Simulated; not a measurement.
## Formation energy and levels of the substitutional impurity Ba_Ga in GaN (F-43m)

Wanted: the transition levels of a substitutional impurity in GaN (F-43m), from a cell of 54 host atoms with 1 Ga taken out and 1 Ba put in.

Method: place-levels on r2SCAN runs: charge-transition levels and formation energies with image-charge correction and potential alignment at the atomic sites; PAW set soft_1.

## 1. The starting structure

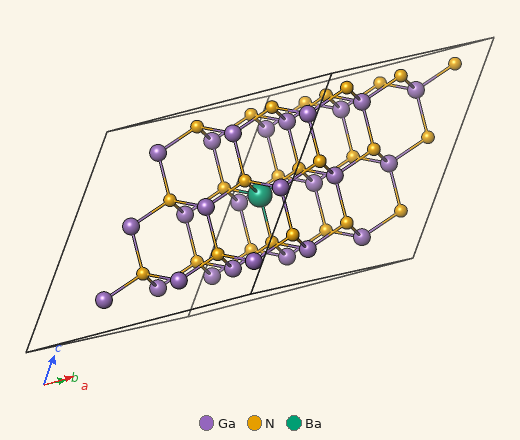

Start, viewed from a free direction; gallium purple, nitrogen orange, barium teal.

The cell holds 54 atoms: 26 Ga, 27 N and 1 Ba. Its edges and angles: a = 9.542 Å, b = 9.542 Å, c = 9.542 Å, α = 60.0°, β = 60.0°, γ = 60.0°. It derives from GaN (space group F-43m). Nearest the centre at fractional (0.333, 0.667, 0.667): Ba35 at 0.00 Å, N30 at 1.95 Å, N18 at 1.95 Å, N34 at 1.95 Å, N36 at 1.95 Å, Ga33 at 3.18 Å, Ga17 at 3.18 Å, Ga29 at 3.18 Å.

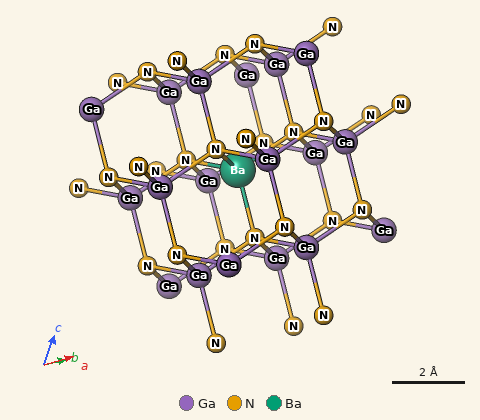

The atoms within 5 Å of the centre.

Coordinates:

```xyz
54
Lattice="0.0000 6.7473 6.7473 6.7473 0.0000 6.7473 6.7473 6.7473 0.0000" Properties=species:S:1:pos:R:3 pbc="T T T"
Ga    0.0000    0.0000    0.0000
N     1.1245    1.1245    1.1245
Ga    2.2491    2.2491    0.0000
N     3.3736    3.3736    1.1245
Ga    4.4982    4.4982    0.0000
N     5.6227    5.6227    1.1245
Ga    2.2491    0.0000    2.2491
N     3.3736    1.1245    3.3736
Ga    4.4982    2.2491    2.2491
N     5.6227    3.3736    3.3736
Ga    6.7473    4.4982    2.2491
N     7.8718    5.6227    3.3736
Ga    4.4982    0.0000    4.4982
N     5.6227    1.1245    5.6227
Ga    6.7473    2.2491    4.4982
N     7.8718    3.3736    5.6227
Ga    8.9964    4.4982    4.4982
N    10.1209    5.6227    5.6227
Ga    0.0000    2.2491    2.2491
N     1.1245    3.3736    3.3736
Ga    2.2491    4.4982    2.2491
N     3.3736    5.6227    3.3736
Ga    4.4982    6.7473    2.2491
N     5.6227    7.8718    3.3736
Ga    2.2491    2.2491    4.4982
N     3.3736    3.3736    5.6227
Ga    4.4982    4.4982    4.4982
N     5.6227    5.6227    5.6227
Ga    6.7473    6.7473    4.4982
N     7.8718    7.8718    5.6227
Ga    4.4982    2.2491    6.7473
N     5.6227    3.3736    7.8718
Ga    6.7473    4.4982    6.7473
N     7.8718    5.6227    7.8718
Ba    8.9964    6.7473    6.7473
N    10.1209    7.8718    7.8718
Ga    0.0000    4.4982    4.4982
N     1.1245    5.6227    5.6227
Ga    2.2491    6.7473    4.4982
N     3.3736    7.8718    5.6227
Ga    4.4982    8.9964    4.4982
N     5.6227   10.1209    5.6227
Ga    2.2491    4.4982    6.7473
N     3.3736    5.6227    7.8718
Ga    4.4982    6.7473    6.7473
N     5.6227    7.8718    7.8718
Ga    6.7473    8.9964    6.7473
N     7.8718   10.1209    7.8718
Ga    4.4982    4.4982    8.9964
N     5.6227    5.6227   10.1209
Ga    6.7473    6.7473    8.9964
N     7.8718    7.8718   10.1209
Ga    8.9964    8.9964    8.9964
N    10.1209   10.1209   10.1209
```

Known beforehand: the electronic dielectric constant, 6.00, and the static one, 10.56, computed on the host (DFPT, PBEsol, on the r2SCAN cell), and a cell off the functional's own equilibrium shifts the ionic part.

The cell's shortest repeat is 9.5 Å.

## 2. Charge states

A transition level is the Fermi level at which two charge states cost the same, so each charge needs its own total energy, at its own relaxed structure.

Each atom starts 0.05 Å or so off its site in a random direction: a symmetric start keeps its symmetry, and would miss off-centre moves and Jahn–Teller distortions. Forces are taken on a 2×2×2 shifted mesh. The cell holds 1 electron more than the neutral one, with a uniform background that keeps it neutral on the whole.

The sampling was tested on the host first: at the k-points planned (1x1x1 shifted 0.25 0.25 0.25) its energy lies 0.067 eV an atom from the dense-mesh value, so the final energies take a denser sampling.

One of the inputs; charge, spin and start change from state to state.

qm1.relax/input.yaml reads:

```yaml
crystal:
  lattice:
    - [0.0, 2.24909694, 2.24909694]
    - [2.24909694, 0.0, 2.24909694]
    - [2.24909694, 2.24909694, 0.0]
  atoms:
    - { symbol: Ga, position: [0.0, 0.0, 0.0] }
    - { symbol: "N", position: [0.25, 0.25, 0.25] }
  supercell: [3, 3, 3]
  defects: [{ substitution: { at: 34, symbol: Ba } }]
total_charge: -1
basis:
  ecutwfc: 500
  xc_grid: 2
hamiltonian:
  xc: r2scan
  pseudopotentials: { kind: paw, paw: { folder: soft_1 } }
kpoints:
  mp_grid: { grid: [2, 2, 2], shift: [0.5, 0.5, 0.5] }
scf:
  occupations: { method: fixed }
  max_iter: 100
output:
  forces: true
  charged_corrections: { epsilon: 6.0, static_epsilon: 10.56 }
relax:
  f_tol: 0.02
  max_steps: 80
  random_displacement: { amplitude: 0.05, seed: 3898 }
checkpoint:
  write: "../qm1.relax.run"
  compress: false
  write_wavefunctions: true
  write_every: 100000
```

Launch:

```
$ dft run input.yaml --threads 4 --pin off --max-ram 15073MiB --backend cpu --events-out ev --progress --plain --runs-dir out
```

The run of this state that the levels use, under r2SCAN:

qm1.point/input.yaml reads:

```yaml
crystal:
  checkpoint: "../qm1.relax.run"
  host: checkpoint
total_charge: -1
basis:
  ecutwfc: 500
  xc_grid: 2
hamiltonian:
  xc: r2scan
  pseudopotentials: { kind: paw, paw: { folder: soft_1 } }
kpoints:
  mp_grid: { grid: [2, 2, 2], shift: [0.5, 0.5, 0.5] }
scf:
  occupations: { method: fixed }
  max_iter: 100
output:
  forces: true
  eigenvalues: true
  charged_corrections:
    epsilon: 6.0
    static_epsilon: 10.56
    defect_position: [0.333333, 0.666667, 0.666667]
  eigenstates: { localisation: true }
  populations: true
  band_densities: [{ bands: [v1, v1] }, { bands: [c1, c1] }]
  write_density: true
  write_potential: true
  volumetric_format: npy
checkpoint:
  read: "../qm1.relax.run"
  write: "../qm1.point.run"
  compress: false
  write_wavefunctions: false
  write_every: 100000
```

Relaxations under r2SCAN at a 2×2×2 shifted mesh; times on 4 threads of Arm Neoverse V2, shared host:

```csv
charge,moment (μB),occupations,outcome,steps,largest displacement against the far atoms (Å),time
−1,0,fixed,converged,5,0.41,4.9 min
0,1,fixed,converged,9,0.61,22 min
+1,0,fixed,converged,10,0.65,10 min
+1,2,fixed,converged,8,0.49,22 min
```

Single points under r2SCAN at a 2×2×2 shifted mesh; times on 4 threads of Arm Neoverse V2, shared host:

| charge | moment (μB) | occupations | outcome | time |
| --- | --- | --- | --- | --- |
| −1 | 0 | fixed | converged | 57 s |
| 0 | 1 | fixed | converged | 2.2 min |
| +1 | 0 | fixed | converged | 55 s |
| +1 | 2 | fixed | converged | 2 min |

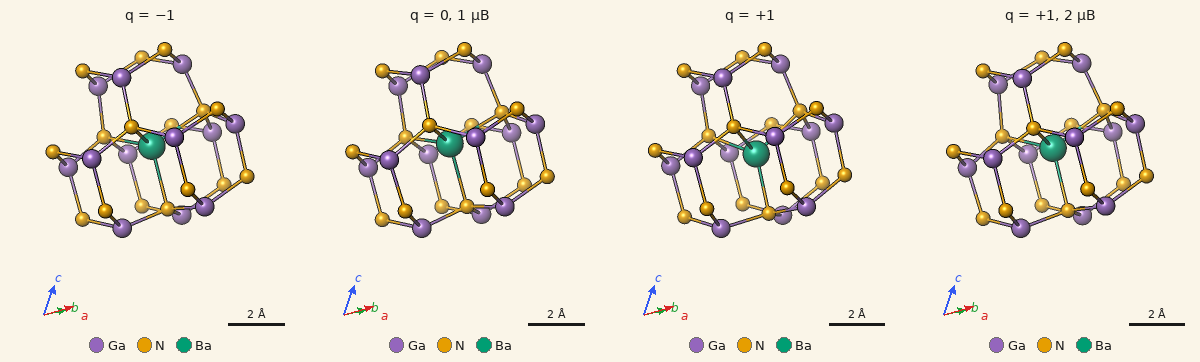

The structures near the centre after relaxation with r2SCAN, by charge.

Distances (Å) from Ba35 to the nearest atoms after relaxation with r2SCAN:

```
charge  moment (μB)      1.      2.      3.      4.       5.       6.
    −1            0  N 2.36  N 2.36  N 2.36  N 2.36  Ga 3.23  Ga 3.23
     0            1  N 2.32  N 2.36  N 2.37  N 2.37  Ga 3.12  Ga 3.12
    +1            0  N 2.25  N 2.35  N 2.37  N 2.37  Ga 3.05  Ga 3.05
    +1            2  N 2.36  N 2.36  N 2.36  N 2.39  Ga 3.11  Ga 3.11
```

## 3. place-levels, r2SCAN

A charged cell interacts with its images and the background, and its potential has another zero than the host's. place-levels removes the first by a point-charge model, screened by the static dielectric constant since the ions have relaxed around the charge, and the second by comparing potentials at atoms far from the defect.

The host is a run of the defect-free crystal in the same cutoffs, grids and k-points, so that basis and sampling errors cancel in part in the differences. The host is run in a cell of 2 atoms on a matching mesh. Its band edges are searched through the zone by a band path, so the gap is smaller than, or equal to, that on the mesh. Chemical potentials are energies per atom of Ga (alpha-Ga (Cmce)) and Ba (bcc), run with the same functional and cutoff.

levels.point.yaml reads:

```yaml
host:
  run: host.point.run
states: [qm1.point.run, q0_M1.point.run, qp1.point.run, qp1_M2.point.run]
geometry_from:
  qm1.point.run: qm1.relax.run
  q0_M1.point.run: q0_M1.relax.run
  qp1.point.run: qp1.relax.run
  qp1_M2.point.run: qp1_M2.relax.run
  host.point.run: host.relax.run
chemical_potentials:
  Ga:
    energy: -3790.270342
    dataset: <sha256 of the dataset>
  Ba:
    energy: -5964.59664
    dataset: "<sha256 of the dataset>"
epsilon: 6.0
static_epsilon: 10.56
vertical:
  - { from: qm1.point.run, to: qm1.point_neutral.run }
  - { from: qp1.point.run, to: qp1.point_neutral.run }
  - { from: qp1_M2.point.run, to: qp1_M2.point_neutral.run }
```

Launch:

```
$ dft place-levels levels.point.yaml -- --threads 4 --pin off --max-ram 15073MiB
```

Numbers of over 12 decimals in the logs are rounded to 6 here.

The program printed:

```text
[... repeated set-up lines and file paths are left out, and long positions are rounded to six places ...]
(+1/0) 0.441 eV above the valence edge, 1.728 eV under the conduction edge
(0/-1) 1.169 eV above the valence edge, 1.000 eV under the conduction edge
formation energy of charge +1: +5.088 eV with the Fermi level at the valence edge
formation energy of charge 0: +5.528 eV with the Fermi level at the valence edge
formation energy of charge -1: +6.697 eV with the Fermi level at the valence edge
vertical -1 to 0: no energy, since no alignment is typed
  the change from vertical[0].from (qm1.point.run) to vertical[0].to (qm1.point_neutral.run): by its potential at epsilon 6 it stands at 0.398 0.736 0.736, with an rms radius of about 1.9 Å (1.1 1.1 1.1 Å across the planes of the cell's vectors); [...]
vertical +1 to 0: no energy, since no alignment is typed
  the change from vertical[1].from (qp1.point.run) to vertical[1].to (qp1.point_neutral.run): by its potential at epsilon 6 it stands at 0.398 0.731 0.753, with an rms radius of about 1.9 Å (1.2 1.2 0.9 Å across the planes of the cell's vectors); [...]
vertical +1 to 0: no energy, since no alignment is typed
  the change from vertical[2].from (qp1_M2.point.run) to vertical[2].to (qp1_M2.point_neutral.run): by its potential at epsilon 6 it stands at 0.394 0.750 0.727, with an rms radius of about 1.9 Å (1.3 0.0 1.3 Å across the planes of the cell's vectors); [...]
  edges by r2scan, gap 2.168 eV; the host is sampled to repeats of 19.08 Å
  the defect's cells are sampled to repeats of 19.08 Å, like sampling
  charge +1: -114940.8470 eV with its correction of +0.566 eV, at epsilon 10.56, aligned at sites: +0.3343 eV, mean over 19 atomic sites at or beyond 4.77 Å from the defect at [0.3333, 0.6667, 0.6667], with +0.000000 for the charge's moments and without [...]
  charge 0: +0.000 eV for its dipole among its images, +0.000 omitted
  charge -1: -114920.3387 eV with its correction of -0.183 eV, at epsilon 10.56, aligned at sites: +0.4151 eV, mean over 19 atomic sites at or beyond 4.77 Å from the defect at [0.3333, 0.6667, 0.6667], with +0.000000 for the charge's moments and without [...]
  charge +1: states[2] (qp1.point.run) stands 0.228 eV higher, with a moment of 0.00 μB against 2.00
  of states[3] (qp1_M2.point.run): its alignment with the host at atomic sites is doubtful: the mean over the far sites moves by +0.0815 eV from their farther parts to their nearer, more than 0.05 eV. [...]
  of states[1] (q0_M1.point.run): its alignment with the host at atomic sites is doubtful: the mean over the far sites moves by +0.2304 eV from their farther parts to their nearer, more than 0.05 eV. [...]
  of states[0] (qm1.point.run): its alignment with the host at atomic sites is doubtful: the mean over the far sites moves by +0.3784 eV from their farther parts to their nearer, more than 0.05 eV. [...]
  of vertical[0].to (qm1.point_neutral.run): band_overlap_at_count; stability_check_not_made
  of vertical[1].to (qp1.point_neutral.run): stability_check_not_made
  of vertical[2].from (qp1_M2.point.run): stability_check_not_made
  of vertical[2].to (qp1_M2.point_neutral.run): stability_check_not_made
```

Run time: 0.36 s. Hardware: 4 threads of Arm Neoverse V2, shared host.

Levels between the charges placed, in eV above the valence top:

```csv
,gap (eV),(+1/0),(0/−1)
r2SCAN,2.17,0.44,1.17
```

Corrections by state:

| charge | moment (μB) | image terms and alignment (eV) | band filling (eV) | ε used | over the lowest of its charge, as the program ranks them, band filling apart (eV) |
| --- | --- | --- | --- | --- | --- |
| +1 | 2.0 | 0.566 | - | 10.56 | 0.000 |
| 0 | 1.0 | 0.000 | - | - | 0.000 |
| −1 | 0.0 | -0.183 | - | 10.56 | 0.000 |
| +1 | 0.0 | 0.543 | - | 10.56 | 0.228 |

The charged structures listed were also run neutral, and place-levels reads from each pair, by the potential or the spins, how wide the charge is by which they differ; that can be the carrier of either run.

```
charge  rms radius (Å)  spread where it is widest against the cell (Å)  wide from (Å)  reading
    +1             1.9                                            1.35           1.35   narrow
    −1             1.9                                            1.15           1.35   narrow
```

The neutral runs of these pairs need not share the spin of the lowest neutral state, and very wide values only mean spread over the cell.

From the program's caveats on the states, each cut to its opening words:

- charge +1 (2 μB): its alignment with the host at atomic sites is doubtful: the mean over the far sites moves by +0.0815 eV from their farther parts to their nearer, more than [...]
- charge +1 (2 μB), 0 (1 μB): flagged: stability check not made
- charge 0 (1 μB): its alignment with the host at atomic sites is doubtful: the mean over the far sites moves by +0.2304 eV from their farther parts to their nearer, more than [...]
- charge −1: its alignment with the host at atomic sites is doubtful: the mean over the far sites moves by +0.3784 eV from their farther parts to their nearer, more than [...]

Chemical potentials of the elements' reference phases, run alike. Formation energy by charge state (elemental references; gap 2.17 eV):

```csv
charge,at valence top (eV),at conduction bottom (eV),correction included (eV)
+1,5.09,7.26,0.57
0,5.53,5.53,0.00
−1,6.70,4.53,-0.18
```

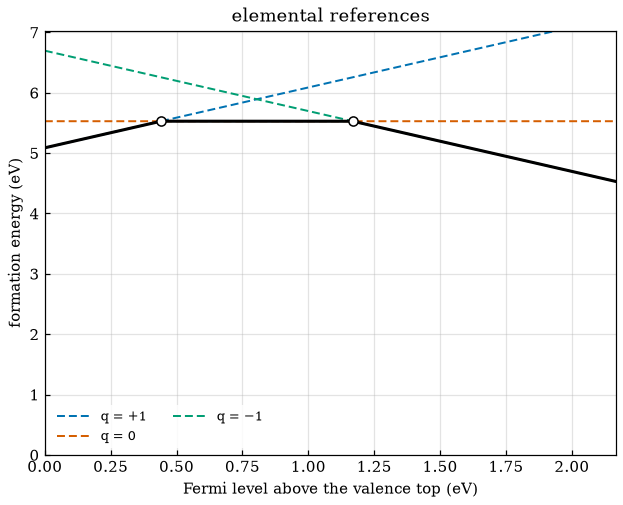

Formation energy against Fermi level; the thick line follows the lowest charge state and circles mark the transition levels.

Charge transition levels, in eV, zero at the valence-band top of the host:

```
       conduction bottom  valence top
Ba_Ga               2.17         0.00
```

|  | level | energy (eV) |
| --- | --- | --- |
| Ba_Ga | (+1/0) | 0.44 |
| Ba_Ga | (0/−1) | 1.17 |

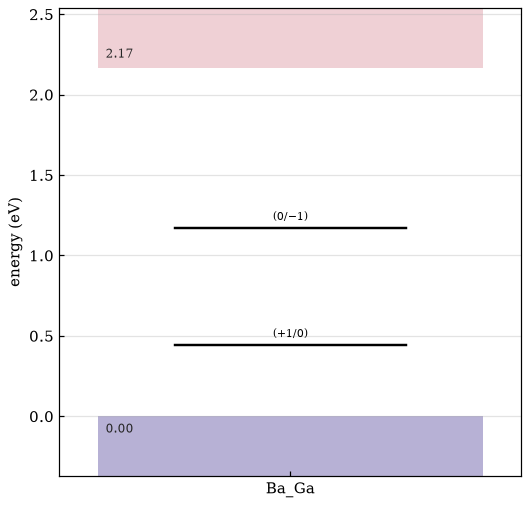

Charge transition levels. Shaded: valence and conduction bands.

## 4. Summary of results

- gap of the host: 2.17 eV (r2SCAN)
- level (plus 1/0): 0.44 eV above the valence top
- level (0/minus 1): 1.17 eV above the valence top
- lowest of the charges placed, just above the valence top (0.02 eV): +1
- lowest of the charges placed, just below the conduction bottom (0.02 eV): −1
- lowest formation energy at mid-gap of the charges run, elemental references: 5.53 eV

What this shows: Of the charges placed (−1, 0 and +1), the lowest changes at 0.44 eV (+1/0) and 1.17 eV (0/−1) above the valence top, in a gap of 2.17 eV. (+1/0) lies nearer to a band edge than the share of the finite-size correction in it (0.57 eV), and that correction holds for a localised charge alone. Charges above +1 and below −1 were not placed, so these runs say nothing of levels that involve them. States placed: +1 at 2 μB and 0 μB; 0 at 1 μB; −1 at 0 μB. Other spin states or structures, where not listed, weren't placed. Ba is taken at its element; compounds, which aren't counted here, bound the chemical potentials and would shift these formation energies. The program doubts the alignment of potentials for at least one state, a sign that the cell is small. Keep in mind: r2SCAN makes the gap too small and tends to spread out bound carriers; where a gas molecule sets a chemical potential or the host's formation energy, its binding is uncorrected; spin–orbit coupling, which can matter with heavy atoms, is left out.

[Logs are printed without paths, hosts, clocks, repeated set-up lines and the standing remarks that a program may print on its own settings, such as how far it seeks lower states.]

[Hosts, paths, dates, database ids (printed as entryN), source tags and the programs' standing remarks are cut or masked in the printed files.]

[Where a table of states has a column of steps, it counts the stored structures, which are thinned; the runs took as many ionic steps or more.]

[A defect's name tells the site on which it was built; relaxed atoms can leave that site.]

[For some hosts the program warned that the k-mesh of the response run may be too coarse for force constants and the static dielectric constant; such warnings are not shown here.]
